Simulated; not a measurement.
**Preparing ZrBrN (Pmmn) as a host crystal**

Before any defect goes in: ZrBrN (Pmmn) at rest, and how it screens a charge.

Program: an electronic-structure code. Level of theory: plane-wave PAW DFT, PBEsol; relaxation of the host's cell and atoms, in the first sound run; inputs show where later runs differ. Results are calculated unless marked as measured.

## 1. Set-up

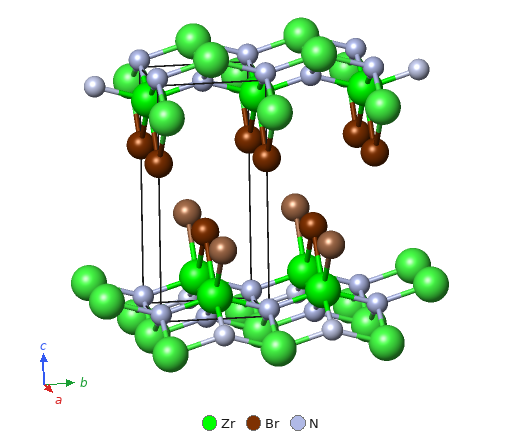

The starting structure, seen slightly off an axis (zirconium green, bromine brown, nitrogen light blue). 1×2×1 cells are drawn. Some periodic images of atoms are drawn too.

## 2. Host cell relaxation

Cell and atoms are relaxed together, until forces and stress fall under their thresholds.

Contents of cell/input.yaml:

```yaml
crystal:
  lattice:
    - [3.6197378, 0.0, 0.0]
    - [0.0, 4.1192917, 0.0]
    - [0.0, 0.0, 9.0223869]
  atoms:
    - { symbol: Zr, position: [0.0, 0.5, 0.0980058] }
    - { symbol: Zr, position: [0.5, 0.0, 0.9019942] }
    - { symbol: Br, position: [0.0, 0.0, 0.67014032] }
    - { symbol: Br, position: [0.5, 0.5, 0.32985968] }
    - { symbol: "N", position: [0.0, 0.0, 0.03051221] }
    - { symbol: "N", position: [0.5, 0.5, 0.96948779] }
basis:
  ecutwfc: 420
  xc_grid: 2
hamiltonian:
  xc: pbesol
kpoints:
  mp_grid: { grid: [8, 7, 3] }
scf:
  occupations: { method: fixed }
  max_iter: 100
relax:
  f_tol: 0.005
  max_steps: 60
  cell: {}
output:
  forces: true
  stress: true
checkpoint:
  write: "../cell.run"
  compress: false
  write_wavefunctions: false
  write_every: 100000
```

On the command line:

```sh
dft run input.yaml --threads 8 --pin off --max-ram 17899MiB --backend cpu --events-out ev --progress --plain --runs-dir out
```

Numbers of over 12 decimals in the logs are rounded to 6 here.

The program printed:

```text
[... repeated set-up lines and file paths are left out, and long positions are rounded to six places ...]
Engine: dft, aarch64-unknown-linux-gnu
Pseudopotentials: kind: paw
Pseudopotential: Zr, paw, valence charge 12, recommended cutoff 420 eV (normal), Zr.paw
Pseudopotential: Br, paw, valence charge 7, recommended cutoff 420 eV (normal), Br.paw
Pseudopotential: N, paw, valence charge 5, recommended cutoff 420 eV (normal), N.paw
Functional definition: PBEsol
  exchange = pbesol_x
  correlation = pbesol_c
Crystal: 6 atoms, lattice volume = 134.531 Å³
Basis set: ecut = 420 eV, 2623 PW (Γ), exchange–correlation on 50×60×128 points (8 copies of the dense FFT grid, shifted against one another)
Bands: 30, of which v1, the nominal top of the filled ones, is band 24 counted from 1 (23 counted from 0)
Symmetry: 8 space group operations
Space group: Pmmn (ITA 59), of the structure as read, at distance tolerance 5.1e-5 Å
k-points: 40 of 168
Non-local potential: Zr, projectors of the file, l = 0: 3, l = 1: 2, l = 2: 2, l = 3: 2
Non-local potential: Br, projectors of the file, l = 0: 2, l = 1: 2, l = 2: 2
Non-local potential: N, projectors of the file, l = 0: 2, l = 1: 2, l = 2: 1
PAW form: soft (Blöchl's): semilocal exchange-correlation on the pseudo side does not see the compensation charge
PAW frozen core: Zr, regenerated for the run's functional, and the local potential with it (the file was generated under x = pbe(κ = 0.804, μ = 0.219515), c = pbe(β = 0.066725))
PAW frozen core: Br, regenerated for the run's functional, and the local potential with it (the file was generated under x = pbe(κ = 0.804, μ = 0.219515), c = pbe(β = 0.066725))
PAW frozen core: N, regenerated for the run's functional, and the local potential with it (the file was generated under x = pbe(κ = 0.804, μ = 0.219515), c = pbe(β = 0.066725))
PAW one-centre angular grid: Zr, 590 points (default); XC on 64 Gauss nodes
PAW one-centre angular grid: Br, 110 points (default); XC on 64 Gauss nodes
PAW one-centre angular grid: N, 110 points (default); XC on 64 Gauss nodes
Initial density: superposition of atomic densities (neutral atoms: chi_scale 0, normalization atom), corrected by the library's trained network
Initial wavefunctions: pseudopotential atomic-orbital guess
Functional: x = pbesol(κ = 0.804, μ = 0.123457), c = pbesol(β = 0.046)
SCF iter   1: F=—  HF=-14497.384474 eV  |F-HF|=—  |Δ(HF+E_count)|=         —  Δρ=8.74e-3  dr2=1.13e-1  ethr=1.77e-3  ⟨swp⟩=5.0  Hψ=4843  notcnv=0  defer=139
preconditioner: auto → Resta (q_TF=auto, 2.298 Å⁻¹)  ε∞=5.3  [insulator: Δε(μ)=1.593 eV  Ē_g=8.742 eV  n_scr=26 (ndim 8)  ℏωp=18.1 eV  f_vac=0.100  ε∞_Penn≈5.3]
SCF iter   2: F=—  HF=-14497.363882 eV  |F-HF|=—  |Δ(HF+E_count)|=   2.06e-2  Δρ=2.87e-3  dr2=1.01e-2  ethr=2.36e-4  ⟨swp⟩=2.0  Hψ=2160  notcnv=0  defer=160
SCF iter   3: F=—  HF=-14497.362551 eV  |F-HF|=—  |Δ(HF+E_count)|=   1.33e-3  Δρ=1.17e-3  dr2=1.48e-3  ethr=2.10e-5  ⟨swp⟩=2.0  Hψ=1775  notcnv=0  defer=120
automatic band count: iteration 3 solves 29 bands in place of 30: the levels show a gap, and the empty bands left out lie too high to hold charge; the band table lists the bands solved (type scf.n_extra_bands for more)
SCF iter   4: F=—  HF=-14497.362868 eV  |F-HF|=—  |Δ(HF+E_count)|=   3.17e-4  Δρ=2.52e-4  dr2=7.80e-5  ethr=3.08e-6  ⟨swp⟩=3.0  Hψ=2391  notcnv=0  defer=120
SCF iter   5: F=—  HF=-14497.362918 eV  |F-HF|=—  |Δ(HF+E_count)|=   4.97e-5  Δρ=9.90e-5  dr2=1.68e-5  ethr=1.63e-7  ⟨swp⟩=2.0  Hψ=1692  notcnv=0  defer=28
SCF iter   6: F=—  HF=-14497.362917 eV  |F-HF|=—  |Δ(HF+E_count)|=   6.19e-7  Δρ=2.77e-5  dr2=1.21e-6  ethr=3.51e-8  ⟨swp⟩=2.0  Hψ=1676  notcnv=0  defer=28
SCF iter   7: F=—  HF=-14497.362918 eV  |F-HF|=—  |Δ(HF+E_count)|=   4.33e-7  Δρ=6.29e-6  dr2=1.31e-7  ethr=2.51e-9  ⟨swp⟩=2.0  Hψ=1694  notcnv=0  defer=28
SCF iter   8: F=-14497.362918 eV  HF=-14497.362918 eV  |F-HF|=8.57e-9  |Δ(HF+E_count)|=   6.37e-8  Δρ=1.97e-6  dr2=8.29e-9  ethr=2.08e-10  ⟨swp⟩=5.0  Hψ=4277  notcnv=0
SCF 1 converged in 8 iterations: F = -14497.362918 eV  dr2 = 8.29e-9
  greatest PAW one-centre occupation: 0.996 electrons in one spin orbital (limit 2), on the Zr atom at site 1 (counted from 0), in its partial waves of l = 0
relax step   1: F+E_penalty+E_count = -14497.36291785 eV  Δ(F+E_penalty+E_count) = +0.000e0 eV  max|allowed force component| = 2.350e-1 eV/Å  Δτ_max = 0.0000 Å  P = -2.153 GPa  Ω = 134.531 Å³  (8 SCF iters, dr2 threshold 1.00e-7 eV, accepted)
[... the SCF cycles and remarks between the steps are left out from here to the last step ...]
relax step   2: F+E_penalty+E_count = -14497.37991465 eV  Δ(F+E_penalty+E_count) = -1.700e-2 eV  max|allowed force component| = 1.435e-1 eV/Å  Δτ_max = 0.0448 Å  P = +0.999 GPa  Ω = 132.269 Å³  energy of the carried Pulay correction = +2.154e-3 eV  (7 SCF iters, dr2 threshold 6.00e-7 eV, accepted)
relax step   3: F+E_penalty+E_count = -14497.38476102 eV  Δ(F+E_penalty+E_count) = -4.846e-3 eV  max|allowed force component| = 1.874e-2 eV/Å  Δτ_max = 0.0284 Å  P = -0.020 GPa  Ω = 132.450 Å³  energy of the carried Pulay correction = +1.980e-3 eV  (6 SCF iters, dr2 threshold 6.00e-7 eV, accepted)
relax step   4: F+E_penalty+E_count = -14497.38469437 eV  Δ(F+E_penalty+E_count) = +6.664e-5 eV  max|allowed force component| = 6.560e-3 eV/Å  Δτ_max = 0.0059 Å  P = -0.038 GPa  Ω = 132.697 Å³  energy of the carried Pulay correction = +1.744e-3 eV  (6 SCF iters, dr2 threshold 5.92e-8 eV, accepted)
relax step   5: F+E_penalty+E_count = -14497.38476744 eV  Δ(F+E_penalty+E_count) = -7.307e-5 eV  max|allowed force component| = 5.671e-4 eV/Å  Δτ_max = 0.0007 Å  P = -0.000 GPa  Ω = 132.639 Å³  energy of the carried Pulay correction = +1.799e-3 eV  (5 SCF iters, dr2 threshold 1.32e-8 eV, accepted)
Basis set: ecut = 420 eV, 2585 PW (Γ), exchange–correlation on 48×60×128 points (8 copies of the dense FFT grid, shifted against one another)
Initial wavefunctions: pseudopotential atomic-orbital guess (no wavefunctions were taken with the density)
iter 1 solved again at ethr=1.64e-7 eV; its pass at ethr=3.10e-3 eV (dr2=7.87e-5 eV) is discarded
SCF iter   1: F=—  HF=-14497.383030 eV  |F-HF|=—  |Δ(HF+E_count)|=         —  Δρ=4.32e-5  dr2=3.61e-7  ethr=1.64e-7  ⟨swp⟩=4.0  Hψ=8845  notcnv=0  defer=160
SCF iter   2: F=—  HF=-14497.383081 eV  |F-HF|=—  |Δ(HF+E_count)|=   5.09e-5  Δρ=2.20e-5  dr2=1.17e-7  ethr=7.51e-10  ⟨swp⟩=2.9  Hψ=2024  notcnv=0  defer=147
SCF iter   3: F=—  HF=-14497.383081 eV  |F-HF|=—  |Δ(HF+E_count)|=   1.56e-7  Δρ=9.50e-6  dr2=1.60e-8  ethr=2.43e-10  ⟨swp⟩=2.0  Hψ=1634  notcnv=0  defer=147
SCF iter   4: F=—  HF=-14497.383081 eV  |F-HF|=—  |Δ(HF+E_count)|=   3.72e-8  Δρ=4.98e-7  dr2=2.98e-10  ethr=3.34e-11  ⟨swp⟩=2.0  Hψ=1688  notcnv=0  defer=147
SCF iter   5: F=—  HF=-14497.383081 eV  |F-HF|=—  |Δ(HF+E_count)|=  1.58e-10  Δρ=1.51e-7  dr2=6.08e-11  ethr=1.00e-12  ⟨swp⟩=5.8  Hψ=4997  notcnv=0
SCF iter   6: F=-14497.383081 eV  HF=-14497.383081 eV  |F-HF|=1.27e-11  |Δ(HF+E_count)|=  5.09e-11  Δρ=4.69e-8  dr2=4.45e-12  ethr=1.00e-12  ⟨swp⟩=5.0  Hψ=3914  notcnv=0
SCF 6 converged in 6 iterations: F = -14497.383081 eV  dr2 = 4.45e-12
relax step   6: F+E_penalty+E_count = -14497.38308108 eV  Δ(F+E_penalty+E_count) = +1.686e-3 eV  max|allowed force component| = 3.588e-4 eV/Å  Δτ_max = 0.0000 Å  P = -0.015 GPa  Ω = 132.639 Å³  stress off target by 2.38e-2 GPa  SCF on the basis re-selected at this cell (its energy is not comparable with the rows above)  (6 SCF iters)
basis re-selected at this cell: Δ(F+E_penalty+E_count) = +1.686e-3 eV, ΔP = -0.015 GPa vs the last step (what re-selecting the basis moved, of the pressure what is left beyond the Pulay correction that the steps carried, after the strain that the cell walked [...]
SCF converged after 6 iterations
Free energy (F): -14497.383081 eV
Harris-Foulkes:  -14497.383081 eV  (|F-HF|=1.27e-11)
Internal energy: -14497.383081 eV  (E = F + TS)
E sigma→0 (E₀):  -14497.383081 eV
Fermi energy:    5.940771 eV
--- Per-component energies (eV) ---
  E_band       = -388.591069
  E_kinetic    = 1197.589752
  E_local      = -4869.692332  (includes V_loc(G=0)·N_el)
  E_nonlocal   = 390.529189
  E_hartree    = 1929.474351
  E_xc         = -965.740855
  E_vxc        = -743.821558  (∫ρ·V_xc dr)
  E_paw        = -10448.883502  (= ΣΔE_a)
  E_vpaw       = -222.144978  (= ΣTr[D̂ρ^β])
  E_aug_tail   = 0.000233  (compensation charges beyond the density's cutoff)
  E_ewald      = -1731.232096
  E_core_change = 0.572179  (= ΣΔE_core)
  E_smearing   = -0.000000  (= −TS)
  E_closure    = -0.000000  (closes the sum)
  Σ components = -14497.383081   (vs F -14497.383081, Δ=0.00e0)
--- Forces (eV/Å), atoms counted from 1 ---
  atom   1  Zr     0.00000000     0.00000000     0.00035878
  atom   2  Zr    -0.00000000    -0.00000000    -0.00035878
  atom   3  Br    -0.00000000    -0.00000000    -0.00007362
  atom   4  Br     0.00000000     0.00000000     0.00007362
  atom   5  N      0.00000000     0.00000000    -0.00028383
  atom   6  N     -0.00000000    -0.00000000     0.00028383
  max |Σ_I F_I| component: 0.00e0 eV/Å
--- Stress (GPa, compression-positive) ---
       -0.023752       0.000000      -0.000000
        0.000000      -0.017855       0.000000
       -0.000000      -0.000000      -0.004214
  P = ⅓ Tr σ = -0.0153 GPa (-0.153 kbar)
--- Relaxed structure (5 steps of the walk, 5 accepted, 1 SCFs on fresh bases) ---
  F+E_penalty+E_count = -14497.38308108 eV   max|allowed force component| = 3.588e-4 eV/Å   (the final SCF, on the basis selected at the relaxed cell)
  cell:  # Å, volume = 132.6386 Å³
    - [3.586426, 0, 0]
    - [0, 4.102387, 0]
    - [0, 0, 9.015117]
  atoms:
    - { symbol: Zr, position: [0, 0.5, 0.097020] }
    - { symbol: Zr, position: [0.5, 0, 0.902980] }
    - { symbol: Br, position: [0, 0, 0.672533] }
    - { symbol: Br, position: [0.5, 0.5, 0.327467] }
    - { symbol: N, position: [0, 0, 0.031397] }
    - { symbol: N, position: [0.5, 0.5, 0.968603] }
```

The job ended after 8.4 s (8 threads of Arm Neoverse V1, shared host; peak memory 0.64 GiB; 56 s of CPU time).

Step by step:

```csv
step,energy less that of the first step (eV),largest force component (eV/Å),pressure (GPa),volume (Å³)
1,0.0000,0.2350,-2.15,134.53
2,-0.0170,0.1435,1.00,132.27
3,-0.0218,0.0187,-0.02,132.45
4,-0.0218,0.0066,-0.04,132.70
5,-0.0218,0.0006,0.00,132.64
6*,-0.0202,0.0004,-0.02,132.64
```

Relaxation steps marked * repeat the geometry before them on a plane-wave basis chosen anew for their cell, so energy and pressure can jump there.

The run keeps the 8 symmetry operations that it works with, so distortions that break them were not tested.

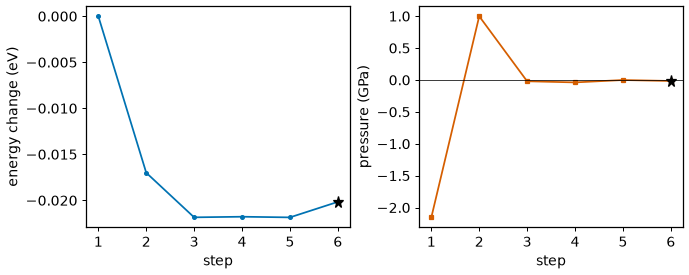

Energy and pressure along the relaxation. Stars mark steps on a basis chosen anew.

```csv
"conventional cell, symmetrised",before,after,change
a (Å),3.620,3.586,-0.9 %
b (Å),4.119,4.102,-0.4 %
c (Å),9.022,9.015,-0.1 %
volume (Å³/atom),22.42,22.11,-1.4 %
```

The atoms that moved most (Å, as changes of fractional coordinates times the final cell):

```csv
atom,dx,dy,dz,length
Br4,0.000,0.000,-0.022,0.022
Br3,0.000,0.000,0.022,0.022
Zr1,0.000,0.000,-0.009,0.009
Zr2,0.000,0.000,0.009,0.009
N5,0.000,0.000,0.008,0.008
N6,0.000,0.000,-0.008,0.008
```

The relaxed structure:

```xyz
6
Lattice="3.5864 0.0000 0.0000 0.0000 4.1024 0.0000 0.0000 0.0000 9.0151" Properties=species:S:1:pos:R:3 pbc="T T T"
Zr    0.0000    2.0512    0.8746
Zr    1.7932    0.0000    8.1405
Br    0.0000    0.0000    6.0630
Br    1.7932    2.0512    2.9522
N     0.0000    0.0000    0.2830
N     1.7932    2.0512    8.7321
```

This step gave:

| Quantity | Value |
| --- | --- |
| pressure | -0.01527 GPa |

The relaxation ends with a largest force component of 3.6e-4 eV/Å and a pressure of -0.02 GPa.

## 3. Dielectric tensors of the host

The response to a uniform electric field gives the electronic dielectric tensor.

This step: plane-wave PAW DFPT, PBEsol; dielectric tensors, Born charges and zone-centre modes of the host.

Contents of eps/input.yaml:

```yaml
crystal:
  lattice:
    - [3.5864259676, 0.0, 0.0]
    - [0.0, 4.1023868236, 0.0]
    - [0.0, 0.0, 9.0151173924]
  atoms:
    - { symbol: Zr, position: [0.0, 0.5, 0.0970203053] }
    - { symbol: Zr, position: [0.5, 0.0, 0.9029796947] }
    - { symbol: Br, position: [0.0, 0.0, 0.6725332531] }
    - { symbol: Br, position: [0.5, 0.5, 0.3274667469] }
    - { symbol: "N", position: [0.0, 0.0, 0.0313968663] }
    - { symbol: "N", position: [0.5, 0.5, 0.9686031337] }
basis:
  ecutwfc: 420
hamiltonian:
  xc: pbesol
kpoints:
  mp_grid: { grid: [7, 6, 3] }
scf:
  occupations: { method: fixed }
  max_iter: 100
phonons:
  method: dfpt
  dielectric: true
  rigid_motions: translations
```

The program printed:

```text
[...]
Crystal: 6 atoms, lattice volume = 132.639 Å³
Basis set: ecut = 420 eV, 2585 PW (Γ), exchange–correlation on 48×60×128 points (8 copies of the dense FFT grid, shifted against one another)
Bands: 30, of which v1, the nominal top of the filled ones, is band 24 counted from 1 (23 counted from 0)
Symmetry: 8 space group operations
k-points: 64 of 126 (irreducible under 1 space group operation, time reversal used)
[...]
SCF iter   1: F=—  HF=-14497.404324 eV  |F-HF|=—  |Δ(HF+E_count)|=         —  Δρ=8.76e-3  dr2=1.12e-1  ethr=1.77e-3  ⟨swp⟩=5.0  Hψ=7802  notcnv=0  defer=211
[...]
SCF iter  10: F=-14497.382689 eV  HF=-14497.382689 eV  |F-HF|=1.82e-11  |Δ(HF+E_count)|=  2.53e-10  Δρ=8.87e-8  dr2=1.39e-11  ethr=1.00e-12  ⟨swp⟩=15.2  Hψ=12899  notcnv=0
SCF 1 converged in 10 iterations: F = -14497.382689 eV  dr2 = 1.39e-11
[...]
NSCF: frozen V_eff on 6 k-points
DFPT response loops at Γ: preconditioner auto → Resta (q_TF=auto, 2.303 Å⁻¹)  ε∞=5.9 (no band partly filled); β = 1.00, the filter's whole step (`scf.mixing.beta` (0.50) is not read by the response loops at its default; [...]
── the response to a field inside a basis, on 10×8×4 k-points: an SCF that follows is theirs, and a resumed run solves both again ──
Bands: 25, of which v1, the nominal top of the filled ones, is band 24 counted from 1 (23 counted from 0)
k-points: 40 of 320
[...]
Eigensolver: Dense (40 Hₖ)
SCF iter   1: F=—  HF=-14497.362432 eV  |F-HF|=—  |Δ(HF+E_count)|=         —  Δρ=1.52e-4  dr2=8.19e-6  ethr=1.00e-1
[...]
SCF iter   4: F=-14497.362440 eV  HF=-14497.362440 eV  |F-HF|=1.79e-8  |Δ(HF+E_count)|=   3.93e-8  Δρ=4.29e-6  dr2=2.90e-8  ethr=1.61e-9
SCF 1 converged in 4 iterations: F = -14497.362440 eV  dr2 = 2.90e-8
[...]
WARN: field response: ε∞ stands inside a basis, on 10×8×4 points; [...]
SCF converged after 10 iterations
Free energy (F): -14497.382689 eV
[...]
Internal energy: -14497.382689 eV  (E = F + TS)
E sigma→0 (E₀):  -14497.382689 eV
Fermi energy:    5.940865 eV
[...]
--- Band table (eV; the first three rows and the last of 64) ---
[...]
[... further k-points left out ...]
--- Phonons (Γ-DFPT): 9 representative perturbations + reference, on 64 of 126 k-points (Σ response iterations 30) ---
  k mesh reduced under 1 symmetry operation, with k and −k counted as one. Each operation leaves every solved perturbation unchanged. A smaller set is not considered because the run solves the response to a homogeneous field
  ASR residual: 3.862e-5 → 0.000e0 eV/Å²; symmetrization residual: 1.705e-5 eV/Å²
  ASR residual per site (eV/Å²): 3.54e-5 3.54e-5 3.86e-5 3.86e-5 3.63e-5 3.63e-5
  Γ frequencies (cm⁻¹): 0.00 0.00 0.00 44.52 55.64 87.36 111.26 136.59 178.04 197.22 217.69 299.65 387.18 431.94 432.03 583.81 607.50 643.42
  ε∞ (high-frequency dielectric tensor):
        6.815361     0.000000    -0.000000
        0.000000     6.014659     0.000000
       -0.000000     0.000000     3.887869
  ε⁰ (static dielectric tensor: ions relaxed, cell fixed):
       25.606447     0.000000     0.000000
        0.000000    16.292006     0.000000
        0.000000     0.000000     4.584623
  ε⁰ − ε∞ (ionic part):
       18.791086     0.000000     0.000000
        0.000000    10.277347     0.000000
        0.000000     0.000000     0.696754
  softest optical mode at Γ: 44.52 cm⁻¹; the repairs (sum rule, projections) moved no ω² at Γ by more than (2.58 cm⁻¹)²
  Born effective charges Z* (e; rows j = field, columns β = displacement):
    site 0:
         6.49076    0.00000   -0.00000
         0.00000    5.64688    0.00000
        -0.00000    0.00000    2.25435
    site 1:
         6.49076    0.00000   -0.00000
         0.00000    5.64688    0.00000
        -0.00000    0.00000    2.25435
    site 2:
        -1.80443    0.00000   -0.00000
         0.00000   -0.37194   -0.00000
        -0.00000   -0.00000   -0.92836
    site 3:
        -1.80443    0.00000   -0.00000
         0.00000   -0.37194   -0.00000
        -0.00000   -0.00000   -0.92836
    site 4:
        -4.68633   -0.00000    0.00000
        -0.00000   -5.27494   -0.00000
         0.00000   -0.00000   -1.32599
    site 5:
        -4.68633   -0.00000    0.00000
        -0.00000   -5.27494   -0.00000
         0.00000   -0.00000   -1.32599
  Z* charge neutrality: 7.546e-3 e pre-enforcement
  solved inside a basis spanned on kpoints, on 10×8×4 k-points, its susceptibility summed on 12×10×4: ε∞ is read to err by 3.4e-2, Z* by 4.7e-2 e (field_mesh: kpoints solves on kpoints); Z* is corrected for what the basis lacks
  optical modes at Γ without the LO–TO term, one row a degenerate level:
      ω (cm⁻¹)  modes    IR ((D/Å)²/amu)
         44.52      1             0.0000
         55.64      1             0.1927
         87.36      1             0.0000
        111.26      1             7.1680
        136.59      1             0.0000
        178.04      1             0.0000
        197.22      1             0.0000
        217.69      1             0.9541
        299.65      1             0.0000
        387.18      1            88.3679
        431.94      1             0.0000
        432.03      1           107.6766
        583.81      1             7.9062
[...]
optical modes at Γ + LO–TO along q̂ = [1.0000, 0.0000, 0.0000]:
      ω (cm⁻¹)  modes    IR ((D/Å)²/amu)
[...]
optical modes at Γ + LO–TO along q̂ = [0.0000, 1.0000, 0.0000]:
      ω (cm⁻¹)  modes    IR ((D/Å)²/amu)
[...]
optical modes at Γ + LO–TO along q̂ = [0.0000, 0.0000, 1.0000]:
      ω (cm⁻¹)  modes    IR ((D/Å)²/amu)
[...]
111.26      1             7.1680
        136.59      1             0.0000
        178.04      1             0.0000
        197.22      1             0.0000
        225.68      1             0.7695
        299.65      1             0.0000
        387.18      1            88.3679
        431.94      1             0.0000
        432.03      1           107.6766
        607.50      1             0.0000
        611.50      1             8.0908
        643.42      1             0.0000
```

Run time: 71 s. Hardware: 8 threads; peak memory 1.5 GiB.

The column dr2 measures how far the density is from self-consistency, as an energy; F and HF (Harris–Foulkes) agree once it is small.

Electronic dielectric tensor:

```
6.82 0.00 0.00
0.00 6.01 0.00
0.00 0.00 3.89
```

Static dielectric tensor:

```
25.61  0.00  0.00
 0.00 16.29  0.00
 0.00  0.00  4.58
```

The principal values of the electronic dielectric tensor are 3.89, 6.01 and 6.82. The principal values of the static dielectric tensor are 4.58, 16.29 and 25.61.

[end of part 1 of 3]

[Logs are printed without paths, hosts, clocks, repeated set-up lines and the standing remarks that a program may print on its own settings, such as how far it seeks lower states.]

[Hosts, paths, dates, database ids (printed as entryN), source tags and the programs' standing remarks are cut or masked in the printed files.]

[Runs of the host that timed out are not shown.]

[For some hosts the program warned that the k-mesh of the response run may be too coarse for force constants and the static dielectric constant; such warnings are not always shown.]
